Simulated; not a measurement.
Run report: C$_{2}$H$_{4}$BClS, molecular dynamics (part 1 of 2)

System: C$_{2}$H$_{4}$BClS, SMILES SB1CC1Cl.
Method: RKS PBE/6-31G*.

The geometry comes from this level: PBE0-D4/def2-TZVP.

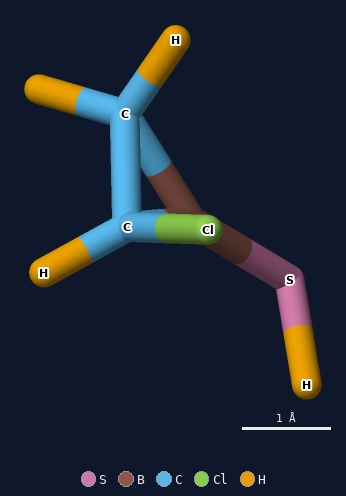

The input geometry (stick view, seen at a tilt).

Key numbers

```json
{"quantity": "outcome", "value": "finished"}
{"quantity": "mean temperature over the second half", "value": "470 K"}
{"quantity": "trajectory", "value": "30 steps, 30 fs"}
{"quantity": "ensemble", "value": "nve"}
{"quantity": "temperature in the input", "value": "1000 K"}
{"quantity": "time step", "value": "1 fs"}
{"quantity": "potential energy (last step)", "value": "−26157.5125 eV"}
{"quantity": "SCF solution under orbital rotations (last step)", "value": "stable"}
{"quantity": "largest force (length of the vector) (last step)", "value": "3.775 eV/Å"}
{"quantity": "dipole moment (last step)", "value": "2.28 D"}
{"quantity": "hardware", "value": "4 threads of Arm Neoverse V2, 23 GiB of memory available, shared host"}
{"quantity": "wall time", "value": "25 s (CPU time 93 s)"}
{"quantity": "peak memory", "value": "0.17 GiB"}
```

So short a trajectory is not equilibrated.

Input
```yaml
crystal:
  periodic: [false, false, false]
  atoms:
    - {symbol: S, position_ang: [-1.080039, 0.453897, 2.081998]}
    - {symbol: B, position_ang: [-0.251010, -0.028037, 0.625491]}
    - {symbol: C, position_ang: [1.014646, -0.590241, -0.018955]}
    - {symbol: C, position_ang: [-0.103692, -0.023781, -0.897155]}
    - {symbol: Cl, position_ang: [0.155366, 1.498802, -1.742253]}
    - {symbol: H, position_ang: [-2.146134, 1.042029, 1.506453]}
    - {symbol: H, position_ang: [1.926514, -0.005747, 0.076388]}
    - {symbol: H, position_ang: [1.197817, -1.655203, -0.125022]}
    - {symbol: H, position_ang: [-0.624965, -0.738020, -1.524045]}
basis:
  gaussian: {orbitals: "6-31G*"}
hamiltonian: {xc: {name: PBE}}
md: {timestep: 1 fs, n_steps: 30, ensemble: nve, temperature: 1000, initial_velocities: maxwell_boltzmann, seed: 672}
```

Run as:
```bash
dft run in.yaml --threads 4 --pin off --events-out ev --progress --plain --max-ram 10444MiB
```

The program's output
```
Functional definition: PBE
  name "PBE"
  cite "Perdew, Burke & Ernzerhof, Phys. Rev. Lett. 77, 3865 (1996) doi:10.1103/PhysRevLett.77.3865"
  parent pbe
  parameter kappa = 0.804
  parameter beta = 0.06672455060314922
  exchange = pbe_x(kappa = kappa, mu = beta*pi^2/3)
  correlation = pbe_c(beta = beta)
1084 factors; their error is unknown
mean field evaluation 1: about -26150.9120 eV, gradient 5.4e1 eV
mean field evaluation 2: about -26128.4280 eV, gradient 1.0e2 eV
mean field evaluation 4: about -26158.0571 eV, gradient 8.9e0 eV
mean field evaluation 8: about -26158.2918 eV, gradient 1.5e-1 eV
mean field evaluation 16: about -26158.2123 eV, gradient 3.1e-3 eV
mean field -26158.21233874 eV, -961.2965727756 hartree, gradient 2.8e-5 eV, S^2 0.000000; 0 other end points of the search recorded, 0 dependent functions left out
the calculation of the forces begins
reference -26158.21236723 eV, -961.2965738227 hartree; 27, 27 occupied and 64, 64 virtual orbitals, 1084 factors
md step     0: t =     0.00 fs  T =  1000.0 K  F+E_penalty+E_count = -26158.21233874 eV  E_kin = 0.904820 eV  conserved = -26157.30751875 eV  (30 SCF iters)
these checks for a lower state are left out or cut short: starts, cluster_reference, orbital_swaps, neighbouring_geometries, increment
1084 factors; their error is unknown
mean field -26158.18631585 eV, -961.2956164519 hartree, gradient 9.9e-6 eV, S^2 0.000000; 0 other end points of the search recorded, 0 dependent functions left out
the calculation of the forces begins
reference -26158.18634446 eV, -961.2956175035 hartree; 27, 27 occupied and 64, 64 virtual orbitals, 1084 factors
md step     1: t =     1.00 fs  T =   972.4 K  F+E_penalty+E_count = -26158.18631585 eV  E_kin = 0.879851 eV  conserved = -26157.30646531 eV  (31 SCF iters)
[... from here on the SCF iterations and repeated set-up lines of each step are left out, up to the last step ...]
md step     2: t =     2.00 fs  T =   862.4 K  F+E_penalty+E_count = -26158.08347509 eV  E_kin = 0.780298 eV  conserved = -26157.30317701 eV  (30 SCF iters)
md step     3: t =     3.00 fs  T =   720.4 K  F+E_penalty+E_count = -26157.95246804 eV  E_kin = 0.651842 eV  conserved = -26157.30062639 eV  (31 SCF iters)
md step     4: t =     4.00 fs  T =   591.4 K  F+E_penalty+E_count = -26157.83432365 eV  E_kin = 0.535105 eV  conserved = -26157.29921824 eV  (31 SCF iters)
md step     5: t =     5.00 fs  T =   501.1 K  F+E_penalty+E_count = -26157.75216361 eV  E_kin = 0.453372 eV  conserved = -26157.29879181 eV  (31 SCF iters)
md step     6: t =     6.00 fs  T =   456.2 K  F+E_penalty+E_count = -26157.71230258 eV  E_kin = 0.412753 eV  conserved = -26157.29954985 eV  (31 SCF iters)
md step     7: t =     7.00 fs  T =   443.2 K  F+E_penalty+E_count = -26157.70243036 eV  E_kin = 0.401010 eV  conserved = -26157.30142052 eV  (31 SCF iters)
md step     8: t =     8.00 fs  T =   431.8 K  F+E_penalty+E_count = -26157.69422539 eV  E_kin = 0.390662 eV  conserved = -26157.30356306 eV  (31 SCF iters)
md step     9: t =     9.00 fs  T =   392.2 K  F+E_penalty+E_count = -26157.65855375 eV  E_kin = 0.354842 eV  conserved = -26157.30371138 eV  (31 SCF iters)
md step    10: t =    10.00 fs  T =   331.6 K  F+E_penalty+E_count = -26157.59978302 eV  E_kin = 0.300022 eV  conserved = -26157.29976106 eV  (31 SCF iters)
md step    11: t =    11.00 fs  T =   311.1 K  F+E_penalty+E_count = -26157.57775698 eV  E_kin = 0.281455 eV  conserved = -26157.29630177 eV  (31 SCF iters)
md step    12: t =    12.00 fs  T =   375.6 K  F+E_penalty+E_count = -26157.63933623 eV  E_kin = 0.339811 eV  conserved = -26157.29952511 eV  (31 SCF iters)
md step    13: t =    13.00 fs  T =   480.5 K  F+E_penalty+E_count = -26157.73917576 eV  E_kin = 0.434746 eV  conserved = -26157.30443007 eV  (31 SCF iters)
md step    14: t =    14.00 fs  T =   550.3 K  F+E_penalty+E_count = -26157.80311263 eV  E_kin = 0.497910 eV  conserved = -26157.30520302 eV  (31 SCF iters)
md step    15: t =    15.00 fs  T =   563.0 K  F+E_penalty+E_count = -26157.81245697 eV  E_kin = 0.509415 eV  conserved = -26157.30304245 eV  (31 SCF iters)
md step    16: t =    16.00 fs  T =   546.6 K  F+E_penalty+E_count = -26157.79538395 eV  E_kin = 0.494574 eV  conserved = -26157.30081018 eV  (32 SCF iters)
md step    17: t =    17.00 fs  T =   537.1 K  F+E_penalty+E_count = -26157.78565532 eV  E_kin = 0.485963 eV  conserved = -26157.29969225 eV  (32 SCF iters)
md step    18: t =    18.00 fs  T =   554.9 K  F+E_penalty+E_count = -26157.80175376 eV  E_kin = 0.502108 eV  conserved = -26157.29964562 eV  (32 SCF iters)
md step    19: t =    19.00 fs  T =   600.9 K  F+E_penalty+E_count = -26157.84451446 eV  E_kin = 0.543685 eV  conserved = -26157.30082923 eV  (51 SCF iters)
md step    20: t =    20.00 fs  T =   652.9 K  F+E_penalty+E_count = -26157.89430302 eV  E_kin = 0.590713 eV  conserved = -26157.30359044 eV  (31 SCF iters)
md step    21: t =    21.00 fs  T =   666.3 K  F+E_penalty+E_count = -26157.90925645 eV  E_kin = 0.602887 eV  conserved = -26157.30636929 eV  (30 SCF iters)
md step    22: t =    22.00 fs  T =   604.0 K  F+E_penalty+E_count = -26157.85192005 eV  E_kin = 0.546482 eV  conserved = -26157.30543788 eV  (31 SCF iters)
md step    23: t =    23.00 fs  T =   488.0 K  F+E_penalty+E_count = -26157.74160234 eV  E_kin = 0.441541 eV  conserved = -26157.30006135 eV  (31 SCF iters)
md step    24: t =    24.00 fs  T =   398.0 K  F+E_penalty+E_count = -26157.65711737 eV  E_kin = 0.360147 eV  conserved = -26157.29697042 eV  (30 SCF iters)
md step    25: t =    25.00 fs  T =   377.7 K  F+E_penalty+E_count = -26157.64217584 eV  E_kin = 0.341770 eV  conserved = -26157.30040592 eV  (31 SCF iters)
md step    26: t =    26.00 fs  T =   382.9 K  F+E_penalty+E_count = -26157.65048587 eV  E_kin = 0.346473 eV  conserved = -26157.30401276 eV  (30 SCF iters)
md step    27: t =    27.00 fs  T =   358.1 K  F+E_penalty+E_count = -26157.62754478 eV  E_kin = 0.323981 eV  conserved = -26157.30356362 eV  (31 SCF iters)
md step    28: t =    28.00 fs  T =   302.0 K  F+E_penalty+E_count = -26157.57438390 eV  E_kin = 0.273247 eV  conserved = -26157.30113657 eV  (32 SCF iters)
md step    29: t =    29.00 fs  T =   250.0 K  F+E_penalty+E_count = -26157.52519159 eV  E_kin = 0.226182 eV  conserved = -26157.29900920 eV  (32 SCF iters)
these checks for a lower state are left out or cut short: starts, cluster_reference, orbital_swaps, neighbouring_geometries, increment
1084 factors; their error is unknown
mean field evaluation 256: about -26157.5125 eV, gradient 1.0e-5 eV
mean field -26157.51252054 eV, -961.2708549312 hartree, gradient 1.0e-5 eV, S^2 0.000000; 0 other end points of the search recorded, 0 dependent functions left out
the calculation of the forces begins
reference -26157.51254953 eV, -961.2708559965 hartree; 27, 27 occupied and 64, 64 virtual orbitals, 1084 factors
1084 factors; their error is unknown
mean field -26157.51252054 eV, -961.2708549312 hartree, gradient 1.0e-5 eV, S^2 0.000000; 1 other end points of the search recorded, 0 dependent functions left out
the calculation of the forces begins
reference -26157.51254953 eV, -961.2708559965 hartree; 27, 27 occupied and 64, 64 virtual orbitals, 1084 factors
md step    30: t =    30.00 fs  T =   236.9 K  F+E_penalty+E_count = -26157.51252054 eV  E_kin = 0.214385 eV  conserved = -26157.29813584 eV  (53 SCF iters)
```

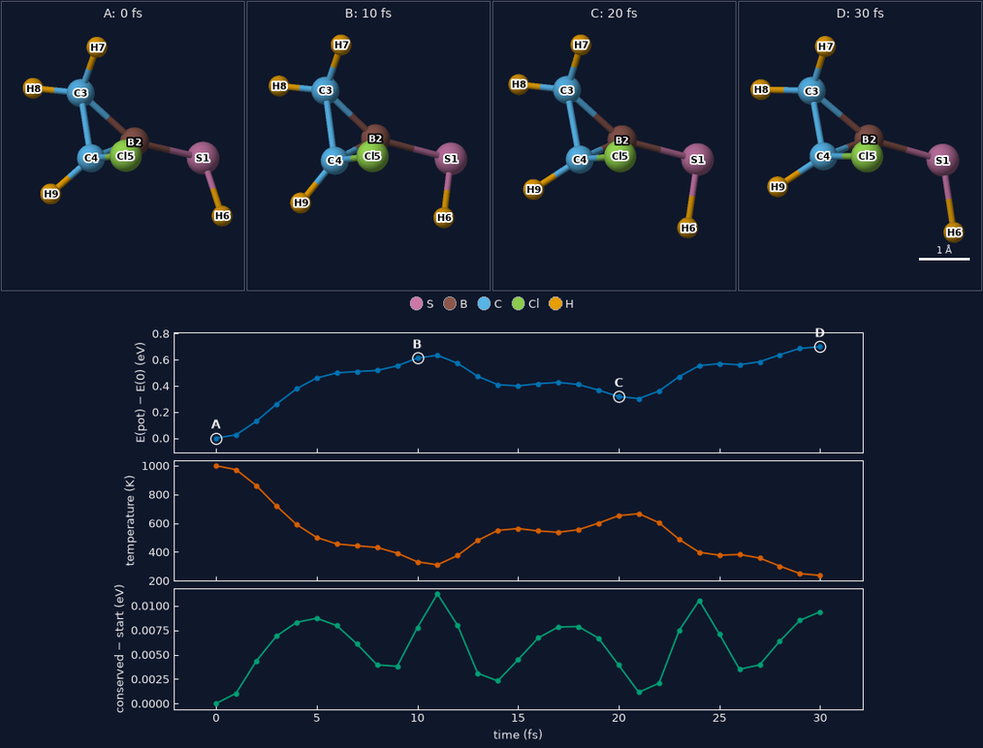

Frames of the molecular dynamics (ball-and-stick, seen at a tilt) above the curves, on which the letters mark them. The trajectory kept here has 31 frames over 30 fs. The temperature starts at 1000 K, ranges from 237 to 1000 K and averages 470 K over the second half. The potential energy ends 0.700 eV above its first value. The conserved quantity stays within 0.011 eV. After an unweighted best fit of the last frame on the first, the root-mean-square displacement is 0.19 Å, and H6 has moved furthest (0.35 Å).

```
Total energy: -26157.51254953 eV, -961.2708559965 hartree
Atom 0 at    -1.103057     0.530211     2.046338 Å, force    -1.207833    -0.133186     0.043691 eV/Å
Atom 1 at    -0.200578    -0.119713     0.666266 Å, force    -0.255150    -0.263233     0.264515 eV/Å
Atom 2 at     1.086401    -0.687971    -0.101584 Å, force    -0.072448     0.071390     1.253763 eV/Å
Atom 3 at    -0.083742    -0.191386    -0.826050 Å, force    -0.940163     1.489816    -3.338798 eV/Å
Atom 4 at     0.131830     1.565813    -1.707701 Å, force    -0.292066    -1.444372     0.751583 eV/Å
Atom 5 at    -2.499318     0.748162     1.611924 Å, force     2.043958    -0.192593     0.006912 eV/Å
Atom 6 at     1.996059    -0.123792    -0.083894 Å, force     0.863977     0.466447     0.180213 eV/Å
Atom 7 at     1.235492    -1.729358    -0.372705 Å, force     0.227773    -0.505264     0.453559 eV/Å
Atom 8 at    -0.452746    -0.891065    -1.602445 Å, force    -0.368049     0.510995     0.384562 eV/Å
Dipole moment:    -0.133674    -0.442543     0.109340 e Å
```

Trajectory as extended XYZ (Å, eV, eV/Å), 31 frames, from step=0 to step=30
```
9
Properties=species:S:1:pos:R:3:forces:R:3 step=0 time_fs=0.0 energy=-26158.21234 temperature=1000.0
S    -1.0800    0.4539    2.0820    0.1345  -0.0574   0.5090
B    -0.2510   -0.0280    0.6255   -0.1032  -0.0522   0.2001
C     1.0146   -0.5902   -0.0190    0.1224  -0.0984   0.0742
C    -0.1037   -0.0238   -0.8972   -0.0929  -0.1333  -0.0129
Cl    0.1554    1.4988   -1.7423    0.0762   0.6105  -0.3893
H    -2.1461    1.0420    1.5065   -0.3922   0.2194  -0.1360
H     1.9265   -0.0057    0.0764    0.3484   0.1753   0.0514
H     1.1978   -1.6552   -0.1250    0.1088  -0.3835  -0.0541
H    -0.6250   -0.7380   -1.5240   -0.2020  -0.2803  -0.2424
9
Properties=species:S:1:pos:R:3:forces:R:3 step=1 time_fs=1.0 energy=-26158.18632 temperature=972.4
S    -1.0802    0.4581    2.0852   -0.6263   0.2666  -0.3052
B    -0.2393   -0.0436    0.6258   -0.5025   0.2834   0.3459
C     1.0150   -0.5915   -0.0138    0.6611  -0.1580  -0.2601
C    -0.1062   -0.0200   -0.9115    0.1697  -0.0684   0.7729
Cl    0.1542    1.4988   -1.7404    0.1280   0.8088  -0.4346
H    -2.1846    1.0118    1.4418    0.4543  -0.1857   0.4174
H     1.9417   -0.0005    0.0839   -0.0956  -0.1243  -0.0412
H     1.1955   -1.6644   -0.1152    0.0989  -0.1563  -0.0520
H    -0.6539   -0.7006   -1.5336   -0.2877  -0.6660  -0.4430
9
Properties=species:S:1:pos:R:3:forces:R:3 step=2 time_fs=2.0 energy=-26158.08347 temperature=862.4
S    -1.0805    0.4624    2.0882   -1.1583   0.4078  -0.9983
B    -0.2281   -0.0589    0.6263   -0.9214   0.6233   0.4779
C     1.0158   -0.5929   -0.0089    1.1593  -0.3187  -0.5968
C    -0.1085   -0.0163   -0.9253    0.2632  -0.2330   1.3213
Cl    0.1531    1.4990   -1.7388    0.1830   1.0081  -0.4780
H    -2.2188    0.9797    1.3812    1.0693  -0.4103   0.8809
H     1.9559    0.0035    0.0909   -0.4560  -0.3667  -0.1196
H     1.1942   -1.6752   -0.1059    0.0832   0.1083  -0.0479
H    -0.6856   -0.6696   -1.5475   -0.2222  -0.8188  -0.4395
9
Properties=species:S:1:pos:R:3:forces:R:3 step=3 time_fs=3.0 energy=-26157.95247 temperature=720.4
S    -1.0812    0.4668    2.0910   -1.4433   0.3986  -1.5172
B    -0.2177   -0.0737    0.6273   -1.3214   0.9436   0.5772
C     1.0176   -0.5946   -0.0045    1.4936  -0.5285  -0.9134
C    -0.1107   -0.0127   -0.9379    0.1427  -0.6182   1.6042
Cl    0.1521    1.4995   -1.7372    0.2376   1.1947  -0.5164
H    -2.2427    0.9437    1.3289    1.4284  -0.4810   1.2079
H     1.9658    0.0040    0.0969   -0.6444  -0.4957  -0.1736
H     1.1936   -1.6848   -0.0970    0.0718   0.3210  -0.0513
H    -0.7195   -0.6465   -1.5655    0.0349  -0.7345  -0.2173
9
Properties=species:S:1:pos:R:3:forces:R:3 step=4 time_fs=4.0 energy=-26157.83432 temperature=591.4
S    -1.0824    0.4713    2.0933   -1.5275   0.2924  -1.8612
B    -0.2085   -0.0876    0.6288   -1.6591   1.2219   0.6248
C     1.0206   -0.5967   -0.0007    1.5914  -0.7281  -1.1855
C    -0.1127   -0.0097   -0.9493   -0.1135  -1.0969   1.7174
Cl    0.1511    1.5004   -1.7358    0.2869   1.3539  -0.5462
H    -2.2529    0.9031    1.2883    1.5722  -0.4463   1.4004
H     1.9695   -0.0002    0.1011   -0.6289  -0.4914  -0.2005
H     1.1938   -1.6915   -0.0887    0.0717   0.4204  -0.0678
H    -0.7530   -0.6303   -1.5857    0.4068  -0.5258   0.1185
9
Properties=species:S:1:pos:R:3:forces:R:3 step=5 time_fs=5.0 energy=-26157.75216 temperature=501.1
S    -1.0840    0.4759    2.0950   -1.4434   0.1262  -2.0354
B    -0.2007   -0.1004    0.6309   -1.8948   1.4409   0.6090
C     1.0249   -0.5994    0.0020    1.4174  -0.8768  -1.3940
C    -0.1148   -0.0075   -0.9593   -0.3731  -1.5253   1.7889
Cl    0.1502    1.5016   -1.7345    0.3258   1.4718  -0.5632
H    -2.2481    0.8583    1.2610    1.5294  -0.3401   1.4622
H     1.9672   -0.0091    0.1035   -0.4124  -0.3554  -0.2015
H     1.1946   -1.6941   -0.0809    0.0852   0.3806  -0.0982
H    -0.7826   -0.6192   -1.6047    0.7659  -0.3218   0.4321
9
Properties=species:S:1:pos:R:3:forces:R:3 step=6 time_fs=6.0 energy=-26157.71230 temperature=456.2
S    -1.0860    0.4806    2.0962   -1.1832  -0.0822  -2.0258
B    -0.1947   -0.1119    0.6335   -2.0018   1.5915   0.5296
C     1.0303   -0.6027    0.0037    0.9851  -0.9519  -1.5284
C    -0.1173   -0.0066   -0.9679   -0.5322  -1.8149   1.9016
Cl    0.1494    1.5032   -1.7334    0.3500   1.5378  -0.5634
H    -2.2287    0.8102    1.2478    1.2906  -0.1784   1.3748
H     1.9610   -0.0215    0.1039   -0.0335  -0.1118  -0.1813
H     1.1962   -1.6930   -0.0742    0.1103   0.2093  -0.1398
H    -0.8049   -0.6112   -1.6195    1.0147  -0.1994   0.6327
9
Properties=species:S:1:pos:R:3:forces:R:3 step=7 time_fs=7.0 energy=-26157.70243 temperature=443.2
S    -1.0884    0.4852    2.0967   -0.6980  -0.3246  -1.7923
B    -0.1904   -0.1220    0.6366   -1.9722   1.6728   0.3984
C     1.0365   -0.6069    0.0041    0.3874  -0.9352  -1.5852
C    -0.1201   -0.0071   -0.9750   -0.5370  -1.9300   2.0862
Cl    0.1487    1.5052   -1.7324    0.3564   1.5447  -0.5437
H    -2.1969    0.7603    1.2477    0.8068   0.0307   1.0911
H     1.9544   -0.0349    0.1026    0.4100   0.1786  -0.1501
H     1.1989   -1.6899   -0.0687    0.1412  -0.0514  -0.1870
H    -0.8174   -0.6051   -1.6283    1.1054  -0.1856   0.6825
9
Properties=species:S:1:pos:R:3:forces:R:3 step=8 time_fs=8.0 energy=-26157.69422 temperature=431.8
S    -1.0909    0.4897    2.0967    0.0704  -0.5860  -1.2857
B    -0.1879   -0.1307    0.6401   -1.8180   1.6906   0.2332
C     1.0430   -0.6118    0.0032   -0.1933  -0.8066  -1.5650
C    -0.1234   -0.0092   -0.9803   -0.3698  -1.8634   2.3463
Cl    0.1480    1.5076   -1.7316    0.3431   1.4884  -0.5028
H    -2.1574    0.7108    1.2580    0.0215   0.2711   0.5553
H     1.9518   -0.0466    0.0999    0.7536   0.4121  -0.1239
H     1.2030   -1.6874   -0.0651    0.1681  -0.3237  -0.2319
H    -0.8194   -0.6007   -1.6306    1.0244  -0.2825   0.5746
```
